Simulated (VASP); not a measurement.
# Band structures of ZnSe and CdSe

ZnSe and CdSe in one structure type (F4̄3m), both calculated in VASP with the r²SCAN functional. They differ in one element alone, Zn and Cd, which stand in one column of the periodic table. Each panel has its zero at its own valence-band top.

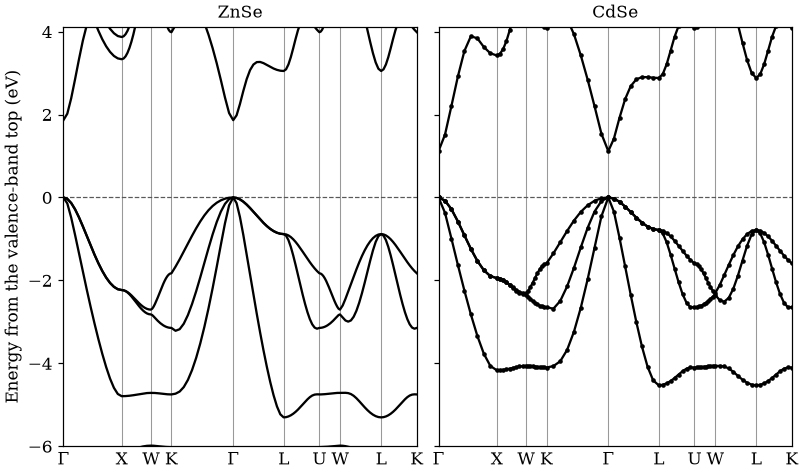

| compound | a (Å) | gap on the path (eV) | kind | valence top | conduction bottom |
| --- | --- | --- | --- | --- | --- |
| ZnSe | 5.67 | 1.86 | direct | Γ | Γ |
| CdSe | 6.05 | 1.12 | direct | Γ | Γ |

From ZnSe to CdSe the gap falls, from 1.86 to 1.12 eV. Both gaps are direct on this path. Spin–orbit coupling is left out, which matters most for the heaviest of them.

Measured cost of the runs behind these results (VASP, SCF and bands, r2SCAN, 2 atoms, k-mesh 6×6×6), on shared hosts:

| formula | cutoff | hardware | wall time |
| --- | --- | --- | --- |
| ZnSe | 400 eV | 2 MPI ranks of Intel Xeon 6975P-C (Granite Rapids) | 62 s |
| CdSe | 350 eV | 4 MPI ranks of Intel Xeon Platinum 8259CL at 2.50GHz (Skylake/Cascade Lake) | 38 s |
